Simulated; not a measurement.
Single-point calculation, with input and output: CuF

- system: CuF, SMILES [F][Cu]
- method: RKS PBE0-DH/cc-pVTZ-DK

Some settings of this run were made unusual or wrong on purpose. The geometry was changed on purpose from one at this level: PBE0-D4/def2-TZVP. Figures and captions count atoms from 1; the log counts them from 0 in places.

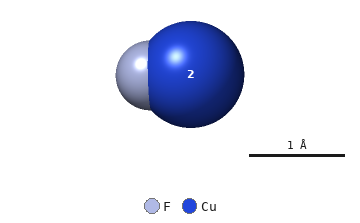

The input geometry (ball-and-stick view, seen at a tilt; atoms are numbered from 1 in the order of the input). Sticks mark near contacts. Bond lengths as drawn: Cu–F 0.42 Å.

**The input**
```yaml
crystal:
  periodic: [false, false, false]
  atoms:
    - {symbol: F, position_ang: [-0.700787, 0.620190, -0.421982]}
    - {symbol: Cu, position_ang: [-1.000787, 0.320190, -0.421982]}
basis:
  gaussian: {orbitals: cc-pVTZ-DK}
hamiltonian: {xc: {name: PBE0-DH}}
output: {forces: true}
```

Run as:
```bash
dft run in.yaml --threads 4 --pin off --events-out ev --progress --plain --max-ram 10444MiB
```

**What the program printed**
```
Functional definition: PBE0-DH
  name "PBE0-DH"
  cite "Brémond & Adamo, J. Chem. Phys. 135, 024106 (2011) doi:10.1063/1.3604569"
  cite "Perdew, Burke & Ernzerhof, Phys. Rev. Lett. 77, 3865 (1996) doi:10.1103/PhysRevLett.77.3865"
  parameter a = 1/2
  parameter c = 1/8
  exchange = (1 - a)*pbe_x + a*exact_x
  correlation = (1 - c)*pbe_c + c*(mp2_os + mp2_ss)
671 factors; integrals over basis functions are off by at most 1.3e-3 eV
mean field evaluation 1: about -46886.9087 eV, gradient 1.4e2 eV
mean field evaluation 2: about -46887.9558 eV, gradient 1.4e2 eV
mean field evaluation 4: about -46895.2610 eV, gradient 1.8e1 eV
mean field evaluation 8: about -46895.5010 eV, gradient 4.6e-1 eV
mean field evaluation 16: about -46895.5011 eV, gradient 5.7e-6 eV
mean field -46895.50113387 eV, -1723.3778797573 hartree, gradient 7.7e-6 eV, S^2 0.000000; 0 other end points of the search recorded, 0 dependent functions left out
6 core orbitals not correlated: weight in the atoms' cores, before any rotation towards them, 0.996 or more for the frozen orbitals, at most 0.002 for the correlated occupied ones
reference -46895.50115061 eV, -1723.3778803726 hartree; 13, 13 occupied and 79, 79 virtual orbitals, 671 factors
second order -28.95111529 eV of doubles, -0.00000000 eV of singles
the calculation of the forces begins
Total energy: -46899.12004002 eV, -1723.5108721056 hartree
Relativity: scalar
Atom 0 at    -0.700787     0.620190    -0.421982 Å, force  4310.991562  4310.991562     0.000000 eV/Å
Atom 1 at    -1.000787     0.320190    -0.421982 Å, force -4310.991562 -4310.991562    -0.000000 eV/Å
Dipole moment:     0.109326     0.109326     0.000000 e Å
```

**What the run reported**

```csv
quantity,value
outcome,converged
total energy,−46899.1200 eV
mean-field energy,−46895.5012 eV
SCF solution under orbital rotations,stable
largest force (length of the vector),6096.663 eV/Å
dipole moment,0.74 D
hardware,"4 threads of AMD EPYC, 15 GiB of memory available, shared host"
wall time,1.8 s (CPU time 6 s)
peak memory,0.2 GiB
```

**What went wrong**

A setting was made wrong on purpose: two atoms are placed far too close. The program still converged; that alone doesn't make its numbers results for the intended system.
